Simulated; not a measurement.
# Molecular dynamics, with input and output: C4H8BF (part 1 of 3)

- system: C4H8BF, SMILES C=C(C)B(C)F
- method: RKS BLYP-d3bj/6-31G*

The geometry comes from this level: PBE0-D4/def2-TZVP. Figures and captions count atoms from 1; the log counts them from 0 in places.

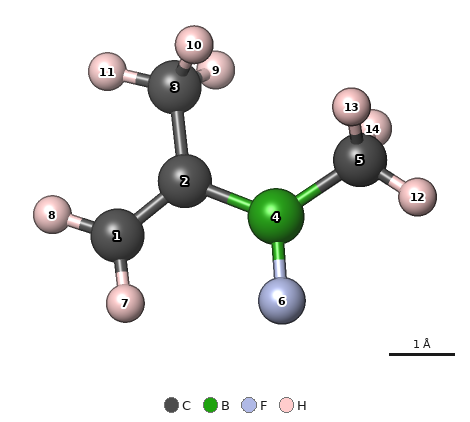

Fig. 1: The input geometry (ball-and-stick view, seen at a tilt; atoms are numbered from 1 in the order of the input).

## Input
```yaml
crystal:
  periodic: [false, false, false]
  atoms:
    - {symbol: C, position_ang: [-1.985701, 0.220376, 0.487576]}
    - {symbol: C, position_ang: [-0.713635, 0.228201, 0.079875]}
    - {symbol: C, position_ang: [-0.169710, 1.340869, -0.766564]}
    - {symbol: B, position_ang: [0.217746, -0.952251, 0.504339]}
    - {symbol: C, position_ang: [1.726143, -1.065007, 0.113352]}
    - {symbol: F, position_ang: [-0.316712, -1.922569, 1.253559]}
    - {symbol: H, position_ang: [-2.373254, -0.586813, 1.099715]}
    - {symbol: H, position_ang: [-2.681330, 1.014584, 0.226242]}
    - {symbol: H, position_ang: [0.213367, 0.963198, -1.719664]}
    - {symbol: H, position_ang: [0.671027, 1.838669, -0.273405]}
    - {symbol: H, position_ang: [-0.929592, 2.094827, -0.982825]}
    - {symbol: H, position_ang: [2.200279, -1.972583, 0.488751]}
    - {symbol: H, position_ang: [2.281841, -0.199915, 0.493069]}
    - {symbol: H, position_ang: [1.846634, -1.030883, -0.975019]}
basis:
  gaussian: {orbitals: "6-31G*"}
hamiltonian: {xc: {name: BLYP}, dispersion: d3bj}
md: {timestep: 0.5 fs, n_steps: 30, ensemble: nvt_nose_hoover, temperature: 700, initial_velocities: maxwell_boltzmann, seed: 253}
```

Run as:
```bash
dft run in.yaml --threads 4 --pin off --events-out ev --progress --plain --max-ram 10444MiB
```

## The program's output
```
Functional definition: BLYP
  name "BLYP"
  cite "Becke, Phys. Rev. A 38, 3098 (1988) doi:10.1103/PhysRevA.38.3098"
  cite "Lee, Yang & Parr, Phys. Rev. B 37, 785 (1988) doi:10.1103/PhysRevB.37.785"
  parameter beta = 0.0042
  parameter a = 0.04918
  parameter b = 0.132
  parameter c = 0.2533
  parameter d = 0.349
  exchange = b88_x(beta = beta)
  correlation = lyp_c(a = a, b = b, c = c, d = d)
1285 factors; their error is unknown
mean field evaluation 1: about -7656.4398 eV, gradient 7.5e1 eV
mean field evaluation 2: about -7643.4312 eV, gradient 1.0e2 eV
mean field evaluation 4: about -7669.8019 eV, gradient 6.8e0 eV
mean field evaluation 8: about -7669.9262 eV, gradient 2.5e-1 eV
mean field evaluation 16: about -7669.8319 eV, gradient 6.3e-4 eV
mean field -7669.83193601 eV, -281.8611248494 hartree, gradient 1.9e-5 eV, S^2 0.000000; 0 other end points of the search recorded, 0 dependent functions left out
the calculation of the forces begins
reference -7669.83222719 eV, -281.8611355502 hartree; 23, 23 occupied and 83, 83 virtual orbitals, 1285 factors
md step     0: t =     0.00 fs  T =   700.0 K  F+E_penalty+E_count = -7670.41565049 eV  E_kin = 1.085784 eV  conserved = -7669.32986650 eV  (29 SCF iters)
these checks for a lower state are left out or cut short: starts, cluster_reference, orbital_swaps, neighbouring_geometries, increment
1285 factors; their error is unknown
mean field -7669.80308191 eV, -281.8600644810 hartree, gradient 1.0e-5 eV, S^2 0.000000; 0 other end points of the search recorded, 0 dependent functions left out
the calculation of the forces begins
reference -7669.80337322 eV, -281.8600751866 hartree; 23, 23 occupied and 83, 83 virtual orbitals, 1285 factors
md step     1: t =     0.50 fs  T =   681.8 K  F+E_penalty+E_count = -7670.38712531 eV  E_kin = 1.057513 eV  conserved = -7669.32961251 eV  (33 SCF iters, 3 dispersion substeps)
[... from here on the SCF iterations and repeated set-up lines of each step are left out, up to the last step ...]
md step     2: t =     1.00 fs  T =   637.2 K  F+E_penalty+E_count = -7670.31707050 eV  E_kin = 0.988391 eV  conserved = -7669.32868166 eV  (32 SCF iters, 3 dispersion substeps)
md step     3: t =     1.50 fs  T =   575.5 K  F+E_penalty+E_count = -7670.22013260 eV  E_kin = 0.892746 eV  conserved = -7669.32739463 eV  (32 SCF iters, 3 dispersion substeps)
md step     4: t =     2.00 fs  T =   509.3 K  F+E_penalty+E_count = -7670.11623883 eV  E_kin = 0.789983 eV  conserved = -7669.32627636 eV  (32 SCF iters, 3 dispersion substeps)
md step     5: t =     2.50 fs  T =   449.4 K  F+E_penalty+E_count = -7670.02271917 eV  E_kin = 0.697016 eV  conserved = -7669.32574503 eV  (33 SCF iters, 3 dispersion substeps)
md step     6: t =     3.00 fs  T =   401.2 K  F+E_penalty+E_count = -7669.94808337 eV  E_kin = 0.622329 eV  conserved = -7669.32582702 eV  (33 SCF iters, 3 dispersion substeps)
md step     7: t =     3.50 fs  T =   364.5 K  F+E_penalty+E_count = -7669.89145353 eV  E_kin = 0.565361 eV  conserved = -7669.32620493 eV  (33 SCF iters, 3 dispersion substeps)
md step     8: t =     4.00 fs  T =   335.7 K  F+E_penalty+E_count = -7669.84704039 eV  E_kin = 0.520670 eV  conserved = -7669.32653294 eV  (33 SCF iters, 3 dispersion substeps)
md step     9: t =     4.50 fs  T =   311.3 K  F+E_penalty+E_count = -7669.80929734 eV  E_kin = 0.482848 eV  conserved = -7669.32667008 eV  (33 SCF iters, 3 dispersion substeps)
md step    10: t =     5.00 fs  T =   289.4 K  F+E_penalty+E_count = -7669.77530109 eV  E_kin = 0.448918 eV  conserved = -7669.32667211 eV  (33 SCF iters, 3 dispersion substeps)
md step    11: t =     5.50 fs  T =   269.5 K  F+E_penalty+E_count = -7669.74425420 eV  E_kin = 0.417966 eV  conserved = -7669.32665226 eV  (33 SCF iters, 3 dispersion substeps)
md step    12: t =     6.00 fs  T =   251.3 K  F+E_penalty+E_count = -7669.71600947 eV  E_kin = 0.389793 eV  conserved = -7669.32666351 eV  (33 SCF iters, 3 dispersion substeps)
md step    13: t =     6.50 fs  T =   234.8 K  F+E_penalty+E_count = -7669.69034853 eV  E_kin = 0.364223 eV  conserved = -7669.32666211 eV  (33 SCF iters, 3 dispersion substeps)
md step    14: t =     7.00 fs  T =   220.3 K  F+E_penalty+E_count = -7669.66761103 eV  E_kin = 0.341702 eV  conserved = -7669.32654191 eV  (33 SCF iters, 3 dispersion substeps)
md step    15: t =     7.50 fs  T =   209.3 K  F+E_penalty+E_count = -7669.65016220 eV  E_kin = 0.324673 eV  conserved = -7669.32622320 eV  (33 SCF iters, 3 dispersion substeps)
md step    16: t =     8.00 fs  T =   205.3 K  F+E_penalty+E_count = -7669.64337902 eV  E_kin = 0.318466 eV  conserved = -7669.32575644 eV  (33 SCF iters, 3 dispersion substeps)
md step    17: t =     8.50 fs  T =   212.9 K  F+E_penalty+E_count = -7669.65466391 eV  E_kin = 0.330265 eV  conserved = -7669.32536461 eV  (30 SCF iters, 3 dispersion substeps)
md step    18: t =     9.00 fs  T =   235.8 K  F+E_penalty+E_count = -7669.68997559 eV  E_kin = 0.365739 eV  conserved = -7669.32534575 eV  (33 SCF iters, 3 dispersion substeps)
md step    19: t =     9.50 fs  T =   273.9 K  F+E_penalty+E_count = -7669.74939782 eV  E_kin = 0.424815 eV  conserved = -7669.32586726 eV  (33 SCF iters, 3 dispersion substeps)
md step    20: t =    10.00 fs  T =   322.0 K  F+E_penalty+E_count = -7669.82473590 eV  E_kin = 0.499418 eV  conserved = -7669.32682221 eV  (33 SCF iters, 3 dispersion substeps)
md step    21: t =    10.50 fs  T =   370.7 K  F+E_penalty+E_count = -7669.90118286 eV  E_kin = 0.575074 eV  conserved = -7669.32788279 eV  (33 SCF iters, 3 dispersion substeps)
md step    22: t =    11.00 fs  T =   409.9 K  F+E_penalty+E_count = -7669.96231811 eV  E_kin = 0.635733 eV  conserved = -7669.32867707 eV  (33 SCF iters, 3 dispersion substeps)
md step    23: t =    11.50 fs  T =   431.5 K  F+E_penalty+E_count = -7669.99585729 eV  E_kin = 0.669372 eV  conserved = -7669.32893470 eV  (33 SCF iters, 3 dispersion substeps)
md step    24: t =    12.00 fs  T =   433.3 K  F+E_penalty+E_count = -7669.99787846 eV  E_kin = 0.672150 eV  conserved = -7669.32855796 eV  (33 SCF iters, 3 dispersion substeps)
md step    25: t =    12.50 fs  T =   418.9 K  F+E_penalty+E_count = -7669.97428763 eV  E_kin = 0.649833 eV  conserved = -7669.32767069 eV  (33 SCF iters, 3 dispersion substeps)
md step    26: t =    13.00 fs  T =   397.0 K  F+E_penalty+E_count = -7669.93878777 eV  E_kin = 0.615760 eV  conserved = -7669.32662752 eV  (33 SCF iters, 3 dispersion substeps)
md step    27: t =    13.50 fs  T =   377.5 K  F+E_penalty+E_count = -7669.90740524 eV  E_kin = 0.585502 eV  conserved = -7669.32588102 eV  (33 SCF iters, 3 dispersion substeps)
md step    28: t =    14.00 fs  T =   367.7 K  F+E_penalty+E_count = -7669.89170371 eV  E_kin = 0.570348 eV  conserved = -7669.32570971 eV  (33 SCF iters, 3 dispersion substeps)
md step    29: t =    14.50 fs  T =   369.6 K  F+E_penalty+E_count = -7669.89460212 eV  E_kin = 0.573302 eV  conserved = -7669.32604064 eV  (33 SCF iters, 3 dispersion substeps)
these checks for a lower state are left out or cut short: starts, cluster_reference, orbital_swaps, neighbouring_geometries, increment
1285 factors; their error is unknown
mean field -7669.34272411 eV, -281.8431466438 hartree, gradient 1.4e-5 eV, S^2 0.000000; 0 other end points of the search recorded, 0 dependent functions left out
the calculation of the forces begins
reference -7669.34301998 eV, -281.8431575169 hartree; 23, 23 occupied and 83, 83 virtual orbitals, 1285 factors
1285 factors; their error is unknown
mean field evaluation 256: about -7669.3427 eV, gradient 1.3e-5 eV
mean field -7669.34272411 eV, -281.8431466438 hartree, gradient 1.3e-5 eV, S^2 0.000000; 1 other end points of the search recorded, 0 dependent functions left out
the calculation of the forces begins
reference -7669.34301998 eV, -281.8431575169 hartree; 23, 23 occupied and 83, 83 virtual orbitals, 1285 factors
md step    30: t =    15.00 fs  T =   380.3 K  F+E_penalty+E_count = -7669.91128635 eV  E_kin = 0.589874 eV  conserved = -7669.32656019 eV  (51 SCF iters, 3 dispersion substeps)
```

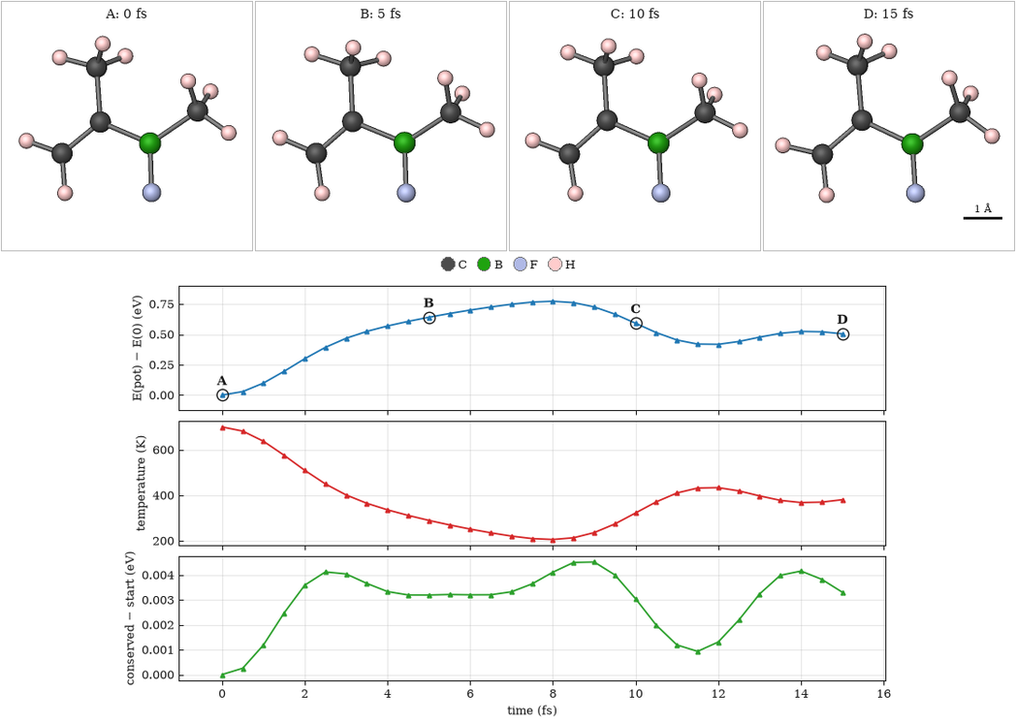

Fig. 2: Frames of the molecular dynamics (ball-and-stick, seen at a tilt) above the curves, on which the letters mark them. The trajectory kept here has 31 frames over 15 fs. The temperature starts at 700 K, ranges from 205 to 700 K and averages 338 K over the second half. The potential energy ends 0.504 eV above its first value. The conserved quantity stays within 0.0045 eV. After an unweighted best fit of the last frame on the first, the root-mean-square displacement is 0.13 Å, and H8 has moved furthest (0.26 Å).

```
Total energy: -7669.91158222 eV, -281.8640517938 hartree
Atom 0 at    -2.006280     0.237439     0.558567 Å, force     0.772118     0.362941    -0.370983 eV/Å
Atom 1 at    -0.704881     0.267495     0.045680 Å, force    -2.391660    -0.866900     0.612779 eV/Å
Atom 2 at    -0.187668     1.387820    -0.819926 Å, force    -0.065484    -0.507169    -2.152646 eV/Å
Atom 3 at     0.177089    -0.985038     0.439798 Å, force     1.390372     0.694873     1.087619 eV/Å
Atom 4 at     1.755723    -1.082361     0.208610 Å, force     0.062083     1.237110    -0.928725 eV/Å
Atom 5 at    -0.294135    -1.965104     1.238919 Å, force    -0.833918    -0.122360    -0.198467 eV/Å
Atom 6 at    -2.389757    -0.610650     1.159538 Å, force     0.472545     0.200511    -0.228074 eV/Å
Atom 7 at    -2.777716     1.044666     0.462211 Å, force     0.735931    -0.287541    -0.252046 eV/Å
Atom 8 at     0.328123     1.027731    -1.766104 Å, force    -0.571604    -0.399908     0.544093 eV/Å
Atom 9 at     0.659083     1.869882    -0.390092 Å, force     0.723604     1.051199     1.017022 eV/Å
Atom 10 at    -0.920255     2.119385    -1.247822 Å, force     0.119054    -0.264764     0.866494 eV/Å
Atom 11 at     2.201994    -2.050137     0.556262 Å, force    -0.062641     0.816744    -0.077363 eV/Å
Atom 12 at     2.344617    -0.113860     0.529409 Å, force    -0.865965    -1.728512    -0.253302 eV/Å
Atom 13 at     1.795788    -1.036836    -0.916123 Å, force     0.515565    -0.186223     0.333601 eV/Å
Dipole moment:     0.002047     0.216601    -0.179141 e Å
```

## Trajectory as extended XYZ (Å, eV, eV/Å), 31 frames, from step=0 to step=30
```
14
Properties=species:S:1:pos:R:3:forces:R:3 step=0 time_fs=0.0 energy=-7670.41565 temperature=700.0
C    -1.9857    0.2204    0.4876   -0.6546   0.0132   0.1964
C    -0.7136    0.2282    0.0799    0.6738  -0.2900  -0.0372
C    -0.1697    1.3409   -0.7666    0.0243   0.1220  -0.0789
B     0.2177   -0.9523    0.5043    0.0570   0.3128  -0.2117
C     1.7261   -1.0650    0.1134    0.0090   0.0316  -0.0205
F    -0.3167   -1.9226    1.2536   -0.3209  -0.5550   0.4344
H    -2.3733   -0.5868    1.0997   -0.1715  -0.2149   0.1849
H    -2.6813    1.0146    0.2262   -0.2655   0.2252  -0.0523
H     0.2134    0.9632   -1.7197    0.1436  -0.0923  -0.3220
H     0.6710    1.8387   -0.2734    0.2865   0.1840   0.1287
H    -0.9296    2.0948   -0.9828   -0.2218   0.2829  -0.1001
H     2.2003   -1.9726    0.4888    0.1702  -0.2878   0.1124
H     2.2818   -0.1999    0.4931    0.2042   0.2648   0.1141
H     1.8466   -1.0309   -0.9750    0.0656   0.0034  -0.3482
14
Properties=species:S:1:pos:R:3:forces:R:3 step=1 time_fs=0.5 energy=-7670.38713 temperature=681.8
C    -1.9822    0.2199    0.4885   -1.0591   0.1239   0.2954
C    -0.7176    0.2328    0.0817    1.1167  -0.4198  -0.2652
C    -0.1704    1.3424   -0.7707   -0.5056  -0.2620  -0.3224
B     0.2171   -0.9533    0.4964   -0.0874   0.2750   0.0902
C     1.7233   -1.0670    0.1209    0.4880   0.4842  -0.1927
F    -0.3153   -1.9242    1.2539   -0.3040  -0.4516   0.3131
H    -2.3635   -0.5928    1.0986   -0.2134  -0.1603   0.1737
H    -2.6719    1.0249    0.2290   -0.2497   0.0890   0.0085
H     0.2199    0.9459   -1.7190    0.0635   0.0745  -0.1938
H     0.6427    1.8286   -0.2680    0.9478   0.5080   0.4049
H    -0.9247    2.1069   -0.9758   -0.2276   0.1891  -0.2092
H     2.2148   -1.9716    0.4784    0.1069  -0.3212   0.1805
H     2.3015   -0.1902    0.4925   -0.1420  -0.1500  -0.0496
H     1.8381   -1.0318   -0.9730    0.0658   0.0213  -0.2335
14
Properties=species:S:1:pos:R:3:forces:R:3 step=2 time_fs=1.0 energy=-7670.31707 temperature=637.2
C    -1.9789    0.2194    0.4894   -1.4703   0.2252   0.4043
C    -0.7214    0.2373    0.0835    1.5433  -0.5420  -0.4957
C    -0.1712    1.3440   -0.7749   -1.0172  -0.6208  -0.5922
B     0.2165   -0.9542    0.4885   -0.2293   0.2320   0.3897
C     1.7205   -1.0689    0.1284    0.9614   0.8454  -0.3858
F    -0.3139   -1.9260    1.2542   -0.2882  -0.3483   0.1909
H    -2.3543   -0.5991    1.0979   -0.2461  -0.0894   0.1508
H    -2.6632    1.0355    0.2317   -0.2264  -0.0574   0.0703
H     0.2267    0.9288   -1.7189   -0.0181   0.2495  -0.0527
H     0.6166    1.8197   -0.2616    1.5760   0.8165   0.6882
H    -0.9203    2.1194   -0.9693   -0.2149   0.0777  -0.3097
H     2.2295   -1.9713    0.4685    0.0240  -0.3156   0.2310
H     2.3208   -0.1808    0.4918   -0.4615  -0.5113  -0.1828
H     1.8296   -1.0327   -0.9715    0.0670   0.0388  -0.1063
```

Run time: the run behind this (14 atoms in its input) needed 40 s of wall time on 4 threads of Intel Xeon Platinum 8259CL. The host was shared, so the time is rough. The program was a development build.
